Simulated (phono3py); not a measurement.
# Ac₂O₃: how well the lattice conducts heat

Ac₂O₃, trigonal, space group P3̄m1 (No. 164), a = 4.073 Å and c = 6.322 Å. LDA force constants from the unnamed code, conductivity by phono3py; third-order terms from a 3 × 3 × 2 supercell, between atoms up to 4.0 Å apart, 15 × 15 × 9 phonon wavevectors.

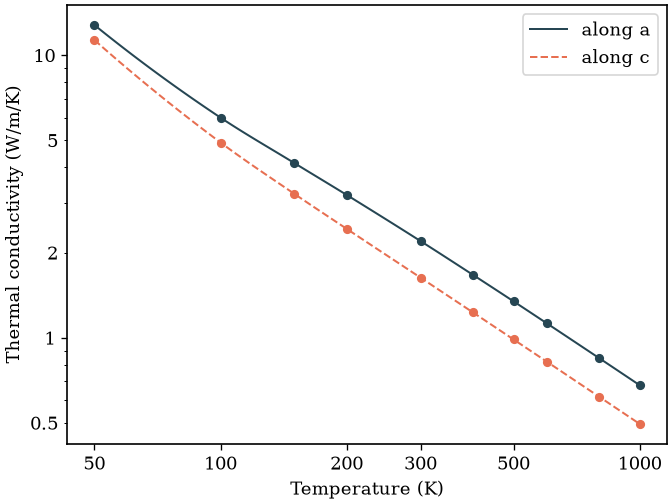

At 300 K the lattice conducts 2.2 W/m/K along a and 1.6 W/m/K along c. From 300 K up the conductivity along a falls as T to the power −0.98, close to the 1/T that scattering between three phonons gives. Three-phonon scattering and scattering by natural isotopes are included in the relaxation-time approximation, which counts normal processes as resistive and so tends to lie low. Four-phonon processes, which would lower the values, aren't included, nor are surfaces and defects, which limit real samples at low temperature.

Unless a measurement is named, the values are calculated.

Run time: 61 s on 8 threads of Arm Neoverse V2, shared host (phono3py, three-phonon scattering from given force constants, LDA, Ac2O3, 5 atoms in the unit cell, supercell 3×3×2, third-order supercell 3×3×2, dense mesh 15×15×9). The earlier runs whose files it reads are not counted.
